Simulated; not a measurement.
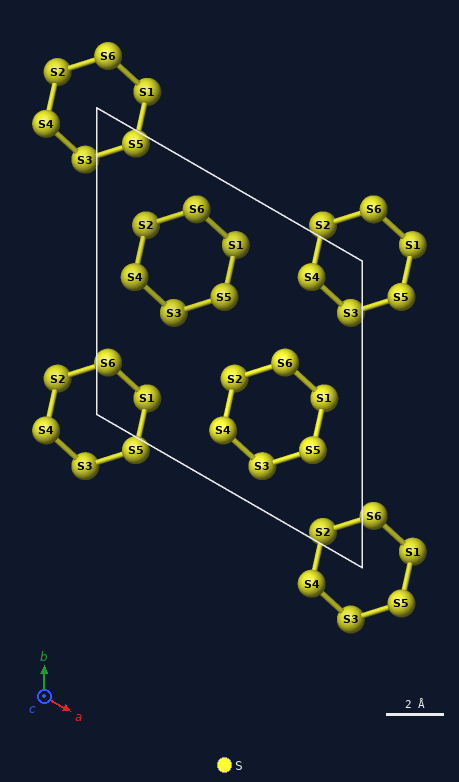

**Figure 1.** The starting structure (ball-and-stick view of the cell 3 times as large as that of the calculation, set on its symmetry axes, along the c axis; atoms are numbered from 1 in the order of the input). Near neighbours in the crystal (not all of them lie inside the picture): S has 2 S at 2.07 Å.

**Geometry relaxation, with input and output: S (part 1 of 2)**

The run: geometry relaxation of S (R-3, 6 atoms in the cell). Method and program: DFT, r2SCAN, PAW with the program's default frozen-core files, scalar-relativistic, no spin polarisation.

The structure derives from an entry of the Crystallography Open Database. It belongs to a series of runs on one base structure; here: relaxed, PAW files. Figures and captions count atoms from 1; the log counts them from 0 in places.

The input:
```yaml
crystal:
  lattice:
    - [5.383, 3.107876499, 1.4083333333]
    - [-5.383, 3.107876499, 1.4083333333]
    - [0.0, -6.2157529981, 1.4083333333]
  atoms:
    - { symbol: S, position: [0.5845, 0.351, 0.2465] }
    - { symbol: S, position: [0.2465, 0.5845, 0.351] }
    - { symbol: S, position: [0.351, 0.2465, 0.5845] }
    - { symbol: S, position: [0.4155, 0.649, 0.7535] }
    - { symbol: S, position: [0.7535, 0.4155, 0.649] }
    - { symbol: S, position: [0.649, 0.7535, 0.4155] }
kpoints:
  mp_grid: { grid: [9, 9, 9] }
scf:
  occupations: { method: fermi_dirac, width: 0.05 }
hamiltonian:
  xc: r2scan
  pseudopotentials: { kind: paw }
output:
  forces: true
  stress: true
relax:
  f_tol: 0.003
  max_steps: 80
  cell: {}
```

Machine: 4 threads of AMD EPYC (Zen 3), 16 GiB of memory available, shared host.

Command:
```bash
dft run input.yaml --threads 4 --pin off --max-ram 10240MiB --backend cpu --events-out ev --progress --plain --runs-dir out
```

The program's output:
```
Engine: dft, x86_64-unknown-linux-gnu
Pseudopotentials: kind: paw
Pseudopotential: S, paw, valence charge 6, recommended cutoff 500 eV (meta_gga), S.paw
Functional definition: r2SCAN
  parameter k0 = 0.174
  parameter k1 = 0.065
  parameter a1 = 4.9479
  exchange = r2scan_x(k0 = k0, k1 = k1, a1 = a1)
  correlation = r2scan_c
Crystal: 6 atoms, lattice volume = 141.366 Å³
Basis set: ecut = 500 eV, 3611 PW (Γ), exchange–correlation on 192×192×192 points (64 copies of the dense FFT grid, shifted against one another)
Bands: 24, of which v1, the nominal top of the filled ones, is band 18 counted from 1 (17 counted from 0)
Symmetry: 6 space group operations
Space group: R-3 (ITA 148), of the structure as read, at distance tolerance 5.2e-5 Å
k-points: 125 of 729
Non-local potential: S, projectors of the file, l = 0: 2, l = 1: 2, l = 2: 2
PAW form: soft (Blöchl's): semilocal exchange-correlation on the pseudo side does not see the compensation charge
PAW frozen core: S, regenerated for the run's functional (the file was generated under x = pbe(κ = 0.804, μ = 0.2195149727645171), c = pbe(β = 0.06672455060314922))
PAW one-centre angular grid: S, 302 points (default); XC on 160 Gauss nodes
Initial density: superposition of atomic densities (neutral atoms: chi_scale 0, normalization atom), corrected by the library's trained network
Initial wavefunctions: pseudopotential atomic-orbital guess
Functional: x = r2scan, c = r2scan; τ floored in thin density (d = 2e-4 eV/Å³)
SCF iter   1: F=—  HF=-5434.533121 eV  |F-HF|=—  |Δ(HF+E_count)|=         —  Δρ=6.36e-3  dr2=5.43e-2  dr2_τ=9.45e-2  ethr=1.77e-3  ⟨swp⟩=7.2  Hψ=17016  notcnv=0
preconditioner: auto → Resta (q_TF=auto, 2.172 Å⁻¹)  ε∞=4.3  [insulator: Δε(μ)=2.250 eV  Ē_g=10.320 eV  σ=0.050 eV  W_gap=1.00  n_scr=24 (ndim 8)  ℏωp=18.7 eV  f_vac=0.001  D(μ)=0.00/eV (n_scr^D=0)  ε∞_Penn≈4.3]
SCF iter   2: F=—  HF=-5434.564461 eV  |F-HF|=—  |Δ(HF+E_count)|=   3.13e-2  Δρ=3.37e-3  dr2=1.14e-2  dr2_τ=3.01e-4  ethr=1.51e-4  ⟨swp⟩=2.9  Hψ=6769  notcnv=0  defer=141
SCF iter   3: F=—  HF=-5434.561259 eV  |F-HF|=—  |Δ(HF+E_count)|=   3.20e-3  Δρ=5.07e-4  dr2=2.39e-4  dr2_τ=1.31e-5  ethr=3.15e-5  ⟨swp⟩=2.0  Hψ=4347  notcnv=0  defer=141
SCF iter   4: F=—  HF=-5434.561341 eV  |F-HF|=—  |Δ(HF+E_count)|=   8.19e-5  Δρ=9.08e-5  dr2=1.19e-5  dr2_τ=3.24e-7  ethr=6.63e-7  ⟨swp⟩=2.8  Hψ=5161  notcnv=0  defer=141
SCF iter   5: F=—  HF=-5434.561302 eV  |F-HF|=—  |Δ(HF+E_count)|=   3.89e-5  Δρ=1.28e-5  dr2=2.23e-7  dr2_τ=8.26e-9  ethr=3.30e-8  ⟨swp⟩=2.1  Hψ=4487  notcnv=0  defer=141
SCF iter   6: F=-5434.561303 eV  HF=-5434.561303 eV  |F-HF|=5.28e-9  |Δ(HF+E_count)|=   1.90e-7  Δρ=2.45e-6  dr2=9.02e-9  dr2_τ=4.78e-10  ethr=2.78e-10  ⟨swp⟩=4.8  Hψ=10744  notcnv=0
SCF 1 converged in 6 iterations: F = -5434.561303 eV  dr2 = 9.02e-9
  greatest PAW one-centre occupation: 0.887 electrons in one spin orbital (limit 2), on the S atom at site 5 (counted from 0), in its partial waves of l = 0
relax step   1: F+E_penalty+E_count = -5434.56130260 eV  Δ(F+E_penalty+E_count) = +0.000e0 eV  max|allowed force component| = 5.997e-2 eV/Å  Δτ_max = 0.0000 Å  P = +0.746 GPa  Ω = 141.366 Å³  (6 SCF iters, dr2 threshold 1.00e-7 eV, accepted)
Crystal: 6 atoms, lattice volume = 150.788 Å³
Basis set: ecut = 500 eV, 3827 PW (Γ), exchange–correlation on 192×192×192 points (64 copies of the dense FFT grid, shifted against one another)
Initial density: handed on by an earlier stage of this run
Initial wavefunctions: those handed on with the density
iter 1 solved again at ethr=2.86e-5 eV; its pass at ethr=3.10e-3 eV (dr2=1.03e-2 eV) is discarded
SCF iter   1: F=—  HF=-5434.430894 eV  |F-HF|=—  |Δ(HF+E_count)|=         —  Δρ=3.76e-3  dr2=1.04e-2  dr2_τ=3.49e-2  ethr=2.86e-5  ⟨swp⟩=2.0  Hψ=19440  notcnv=0
preconditioner: auto → Resta (q_TF=auto, 2.149 Å⁻¹)  ε∞=4.1  [insulator: Δε(μ)=2.231 eV  Ē_g=10.282 eV  σ=0.050 eV  W_gap=1.00  n_scr=24 (ndim 8)  ℏωp=18.1 eV  f_vac=0.007  D(μ)=0.00/eV (n_scr^D=0)  ε∞_Penn≈4.1]
SCF iter   2: F=—  HF=-5434.578211 eV  |F-HF|=—  |Δ(HF+E_count)|=   1.47e-1  Δρ=2.25e-3  dr2=3.91e-3  dr2_τ=1.08e-4  ethr=2.86e-5  ⟨swp⟩=2.0  Hψ=6000  notcnv=0
SCF iter   3: F=—  HF=-5434.579417 eV  |F-HF|=—  |Δ(HF+E_count)|=   1.21e-3  Δρ=2.71e-4  dr2=9.15e-5  dr2_τ=1.01e-5  ethr=1.09e-5  ⟨swp⟩=2.0  Hψ=5080  notcnv=0
SCF iter   4: F=—  HF=-5434.579550 eV  |F-HF|=—  |Δ(HF+E_count)|=   1.34e-4  Δρ=1.08e-4  dr2=9.60e-6  dr2_τ=5.02e-7  ethr=2.54e-7  ⟨swp⟩=2.0  Hψ=4556  notcnv=0
SCF iter   5: F=-5434.579574 eV  HF=-5434.579574 eV  |F-HF|=4.91e-7  |Δ(HF+E_count)|=   2.36e-5  Δρ=1.36e-5  dr2=3.25e-7  dr2_τ=1.90e-8  ethr=1.67e-9  ⟨swp⟩=3.0  Hψ=12875  notcnv=0
SCF 2 converged in 5 iterations: F = -5434.579574 eV  dr2 = 3.25e-7
  greatest PAW one-centre occupation: 0.886 electrons in one spin orbital (limit 2), on the S atom at site 5 (counted from 0), in its partial waves of l = 0
relax step   2: F+E_penalty+E_count = -5434.57957447 eV  Δ(F+E_penalty+E_count) = -1.827e-2 eV  max|allowed force component| = 8.665e-2 eV/Å  Δτ_max = 0.0350 Å  P = +0.056 GPa  Ω = 150.788 Å³  energy of the carried Pulay correction = -1.023e-3 eV  (5 SCF iters, dr2 threshold 6.00e-7 eV, accepted)
Crystal: 6 atoms, lattice volume = 151.565 Å³
Basis set: ecut = 500 eV, 3839 PW (Γ), exchange–correlation on 192×192×192 points (64 copies of the dense FFT grid, shifted against one another)
iter 1 solved again at ethr=3.19e-6 eV; its pass at ethr=3.10e-3 eV (dr2=1.15e-3 eV) is discarded
SCF iter   1: F=—  HF=-5434.581202 eV  |F-HF|=—  |Δ(HF+E_count)|=         —  Δρ=1.10e-3  dr2=1.42e-3  dr2_τ=1.19e-3  ethr=3.19e-6  ⟨swp⟩=3.5  Hψ=18210  notcnv=0
preconditioner: auto → Resta (q_TF=auto, 2.147 Å⁻¹)  ε∞=4.1  [insulator: Δε(μ)=2.300 eV  Ē_g=10.273 eV  σ=0.050 eV  W_gap=1.00  n_scr=24 (ndim 8)  ℏωp=18.1 eV  f_vac=0.005  D(μ)=0.00/eV (n_scr^D=0)  ε∞_Penn≈4.1]
SCF iter   2: F=—  HF=-5434.582274 eV  |F-HF|=—  |Δ(HF+E_count)|=   1.07e-3  Δρ=6.11e-4  dr2=4.21e-4  dr2_τ=1.97e-6  ethr=3.19e-6  ⟨swp⟩=2.0  Hψ=4682  notcnv=0
SCF iter   3: F=—  HF=-5434.582159 eV  |F-HF|=—  |Δ(HF+E_count)|=   1.14e-4  Δρ=6.38e-5  dr2=6.49e-6  dr2_τ=1.88e-7  ethr=1.17e-6  ⟨swp⟩=2.1  Hψ=4759  notcnv=0
SCF iter   4: F=—  HF=-5434.582167 eV  |F-HF|=—  |Δ(HF+E_count)|=   7.78e-6  Δρ=1.91e-5  dr2=7.25e-7  dr2_τ=2.39e-8  ethr=1.30e-9  ⟨swp⟩=5.0  Hψ=12294  notcnv=0
SCF iter   5: F=-5434.582168 eV  HF=-5434.582168 eV  |F-HF|=1.61e-8  |Δ(HF+E_count)|=   5.55e-7  Δρ=4.96e-6  dr2=5.34e-8  dr2_τ=3.65e-9  ethr=1.30e-9  ⟨swp⟩=5.0  Hψ=10345  notcnv=0
SCF 3 converged in 5 iterations: F = -5434.582168 eV  dr2 = 5.34e-8
relax step   3: F+E_penalty+E_count = -5434.58216779 eV  Δ(F+E_penalty+E_count) = -2.593e-3 eV  max|allowed force component| = 1.730e-2 eV/Å  Δτ_max = 0.0074 Å  P = +0.049 GPa  Ω = 151.565 Å³  energy of the carried Pulay correction = -1.103e-3 eV  (5 SCF iters, dr2 threshold 4.69e-7 eV, accepted)
Crystal: 6 atoms, lattice volume = 151.680 Å³
Basis set: ecut = 500 eV, 3869 PW (Γ), exchange–correlation on 192×192×192 points (64 copies of the dense FFT grid, shifted against one another)
iter 1 solved again at ethr=8.18e-7 eV; its pass at ethr=3.10e-3 eV (dr2=2.95e-4 eV) is discarded
SCF iter   1: F=—  HF=-5434.581955 eV  |F-HF|=—  |Δ(HF+E_count)|=         —  Δρ=6.66e-4  dr2=3.13e-4  dr2_τ=8.96e-4  ethr=8.18e-7  ⟨swp⟩=3.0  Hψ=18407  notcnv=0
preconditioner: auto → Resta (q_TF=auto, 2.147 Å⁻¹)  ε∞=4.1  [insulator: Δε(μ)=2.321 eV  Ē_g=10.265 eV  σ=0.050 eV  W_gap=1.00  n_scr=24 (ndim 8)  ℏωp=18.1 eV  f_vac=0.005  D(μ)=0.00/eV (n_scr^D=0)  ε∞_Penn≈4.1]
SCF iter   2: F=—  HF=-5434.583105 eV  |F-HF|=—  |Δ(HF+E_count)|=   1.15e-3  Δρ=3.75e-4  dr2=8.39e-5  dr2_τ=1.49e-6  ethr=8.18e-7  ⟨swp⟩=2.0  Hψ=5250  notcnv=0
SCF iter   3: F=—  HF=-5434.583148 eV  |F-HF|=—  |Δ(HF+E_count)|=   4.26e-5  Δρ=4.86e-5  dr2=2.10e-6  dr2_τ=1.12e-7  ethr=2.33e-7  ⟨swp⟩=2.9  Hψ=5124  notcnv=0
SCF iter   4: F=—  HF=-5434.583102 eV  |F-HF|=—  |Δ(HF+E_count)|=   4.52e-5  Δρ=9.41e-6  dr2=1.03e-7  dr2_τ=6.66e-9  ethr=5.83e-9  ⟨swp⟩=2.0  Hψ=4673  notcnv=0
SCF iter   5: F=-5434.583103 eV  HF=-5434.583103 eV  |F-HF|=1.26e-8  |Δ(HF+E_count)|=   1.88e-7  Δρ=2.39e-6  dr2=8.12e-9  dr2_τ=2.38e-10  ethr=9.14e-11  ⟨swp⟩=5.0  Hψ=11444  notcnv=0
SCF 4 converged in 5 iterations: F = -5434.583103 eV  dr2 = 8.12e-9
relax step   4: F+E_penalty+E_count = -5434.58310266 eV  Δ(F+E_penalty+E_count) = -9.349e-4 eV  max|allowed force component| = 1.304e-2 eV/Å  Δτ_max = 0.0059 Å  P = -0.019 GPa  Ω = 151.680 Å³  energy of the carried Pulay correction = -1.114e-3 eV  (5 SCF iters, dr2 threshold 3.29e-8 eV, accepted)
Crystal: 6 atoms, lattice volume = 152.217 Å³
Basis set: ecut = 500 eV, 3893 PW (Γ), exchange–correlation on 192×192×192 points (64 copies of the dense FFT grid, shifted against one another)
iter 1 solved again at ethr=2.31e-6 eV; its pass at ethr=3.10e-3 eV (dr2=8.32e-4 eV) is discarded
SCF iter   1: F=—  HF=-5434.580410 eV  |F-HF|=—  |Δ(HF+E_count)|=         —  Δρ=1.03e-3  dr2=8.12e-4  dr2_τ=1.87e-3  ethr=2.31e-6  ⟨swp⟩=2.2  Hψ=18590  notcnv=0
preconditioner: auto → Resta (q_TF=auto, 2.146 Å⁻¹)  ε∞=4.1  [insulator: Δε(μ)=2.356 eV  Ē_g=10.267 eV  σ=0.050 eV  W_gap=1.00  n_scr=24 (ndim 8)  ℏωp=18.1 eV  f_vac=0.006  D(μ)=0.00/eV (n_scr^D=0)  ε∞_Penn≈4.1]
SCF iter   2: F=—  HF=-5434.583709 eV  |F-HF|=—  |Δ(HF+E_count)|=   3.30e-3  Δρ=5.74e-4  dr2=2.13e-4  dr2_τ=3.15e-6  ethr=2.25e-6  ⟨swp⟩=2.0  Hψ=5934  notcnv=0
SCF iter   3: F=—  HF=-5434.583810 eV  |F-HF|=—  |Δ(HF+E_count)|=   1.01e-4  Δρ=8.11e-5  dr2=5.65e-6  dr2_τ=2.66e-7  ethr=5.91e-7  ⟨swp⟩=2.9  Hψ=5171  notcnv=0
SCF iter   4: F=—  HF=-5434.583773 eV  |F-HF|=—  |Δ(HF+E_count)|=   3.73e-5  Δρ=1.52e-5  dr2=3.19e-7  dr2_τ=9.97e-9  ethr=1.57e-8  ⟨swp⟩=2.0  Hψ=4703  notcnv=0
SCF iter   5: F=—  HF=-5434.583773 eV  |F-HF|=—  |Δ(HF+E_count)|=   5.30e-7  Δρ=3.62e-6  dr2=2.17e-8  dr2_τ=8.17e-10  ethr=8.87e-10  ⟨swp⟩=2.0  Hψ=4625  notcnv=0
SCF iter   6: F=-5434.583773 eV  HF=-5434.583773 eV  |F-HF|=5.98e-10  |Δ(HF+E_count)|=   2.96e-8  Δρ=6.27e-7  dr2=7.79e-10  dr2_τ=2.24e-11  ethr=2.95e-11  ⟨swp⟩=4.2  Hψ=10279  notcnv=0
SCF 5 converged in 6 iterations: F = -5434.583773 eV  dr2 = 7.79e-10
relax step   5: F+E_penalty+E_count = -5434.58377337 eV  Δ(F+E_penalty+E_count) = -6.707e-4 eV  max|allowed force component| = 4.424e-3 eV/Å  Δτ_max = 0.0081 Å  P = -0.006 GPa  Ω = 152.217 Å³  energy of the carried Pulay correction = -1.169e-3 eV  (6 SCF iters, dr2 threshold 1.06e-8 eV, accepted)
Crystal: 6 atoms, lattice volume = 152.483 Å³
iter 1 solved again at ethr=7.74e-8 eV; its pass at ethr=3.10e-3 eV (dr2=2.79e-5 eV) is discarded
SCF iter   1: F=—  HF=-5434.583703 eV  |F-HF|=—  |Δ(HF+E_count)|=         —  Δρ=2.03e-4  dr2=3.41e-5  dr2_τ=5.77e-5  ethr=7.74e-8  ⟨swp⟩=3.0  Hψ=18015  notcnv=0
preconditioner: auto → Resta (q_TF=auto, 2.145 Å⁻¹)  ε∞=4.1  [insulator: Δε(μ)=2.364 eV  Ē_g=10.269 eV  σ=0.050 eV  W_gap=1.00  n_scr=24 (ndim 8)  ℏωp=18.0 eV  f_vac=0.007  D(μ)=0.00/eV (n_scr^D=0)  ε∞_Penn≈4.1]
SCF iter   2: F=—  HF=-5434.583837 eV  |F-HF|=—  |Δ(HF+E_count)|=   1.34e-4  Δρ=1.14e-4  dr2=9.88e-6  dr2_τ=1.38e-7  ethr=7.74e-8  ⟨swp⟩=2.0  Hψ=5250  notcnv=0
SCF iter   3: F=—  HF=-5434.583837 eV  |F-HF|=—  |Δ(HF+E_count)|=   9.88e-8  Δρ=1.32e-5  dr2=1.78e-7  dr2_τ=1.45e-8  ethr=2.74e-8  ⟨swp⟩=2.4  Hψ=4919  notcnv=0
SCF iter   4: F=—  HF=-5434.583787 eV  |F-HF|=—  |Δ(HF+E_count)|=   4.92e-5  Δρ=3.86e-6  dr2=2.08e-8  dr2_τ=4.41e-10  ethr=4.93e-10  ⟨swp⟩=2.0  Hψ=5097  notcnv=0
SCF iter   5: F=-5434.583787 eV  HF=-5434.583787 eV  |F-HF|=7.79e-10  |Δ(HF+E_count)|=   3.28e-8  Δρ=8.17e-7  dr2=6.67e-10  dr2_τ=2.30e-11  ethr=3.40e-12  ⟨swp⟩=3.0  Hψ=12627  notcnv=0
SCF 6 converged in 5 iterations: F = -5434.583787 eV  dr2 = 6.67e-10
relax step   6: F+E_penalty+E_count = -5434.58378747 eV  Δ(F+E_penalty+E_count) = -1.410e-5 eV  max|allowed force component| = 2.017e-3 eV/Å  Δτ_max = 0.0014 Å  P = +0.001 GPa  Ω = 152.483 Å³  energy of the carried Pulay correction = -1.196e-3 eV  (5 SCF iters, dr2 threshold 1.22e-9 eV, accepted)
Crystal: 6 atoms, lattice volume = 152.597 Å³
iter 1 solved again at ethr=3.16e-8 eV; its pass at ethr=3.10e-3 eV (dr2=1.14e-5 eV) is discarded
```

Timing: the run behind this (6 atoms in its input) took 46 s (wall time) on 4 threads of AMD EPYC 7R13 (Zen 3). The machine was shared, so the time is rough. The program was a development build.
